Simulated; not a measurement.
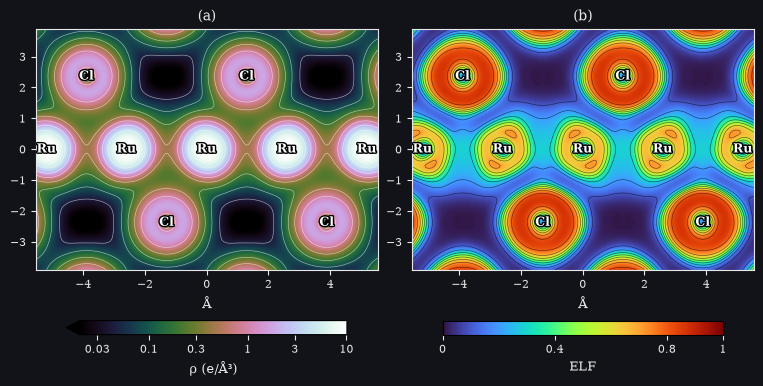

Figure. RuCl. (a) valence charge density (pseudo); (b) ELF on the (110) plane of the conventional cell.

Space group P6₃/mmc; a structure generated by program, which may or may not match a known phase; the SCF solution may not be the lowest one; the program warned that another magnetic order may lie lower; spin-polarised.

Theory: DFT PBE, scalar-relativistic, plane waves, PAW.

Core electrons are frozen (PAW), and the valence fields are smoothed inside the atomic spheres.

```
Ru Cl
1.0
     4.10253    0.00000    0.00000
    -2.05126    3.55289    0.00000
     0.00000    0.00000    5.18916
Ru Cl
2 2
Direct
  0.00000 0.00000 0.00000
  0.00000 0.00000 0.50000
  0.66667 0.33333 0.75000
  0.33333 0.66667 0.25000
```

Question: What does the map show?

Answer: The plane passes through Ru and Cl nuclei.
Ru–Ru (2.59 Å): ρ at the midpoint is about 0.46 e/Å³; the ELF is about 0.30 at the midpoint: no localised pair shows between them.
Ru–Cl (2.70 Å): the density is about 0.28 e/Å³ at the midpoint; the ELF peaks at about 0.85 in the valence shell of Cl, 0.7 Å from its nucleus, and drops to about 0.10 between the two atoms.
Between the atoms the lowest density in this plane is 0.02 e/Å³.
The features right at Ru lie inside the PAW spheres, where the map follows smoothed inner orbitals and isn't to be read closely.

Run time: the PBE cell relaxation behind this (4 atoms in its input) needed 5.5 min of wall time on one thread of Intel Xeon Platinum 8259CL (Skylake/Cascade Lake), with a peak memory of 0.66 GiB. The command was `dft run input.yaml --threads 1 --pin off --max-ram 2560MiB --backend cpu --events-out ev --progress --plain --runs-dir out`. The host was shared, and the program was a development build.
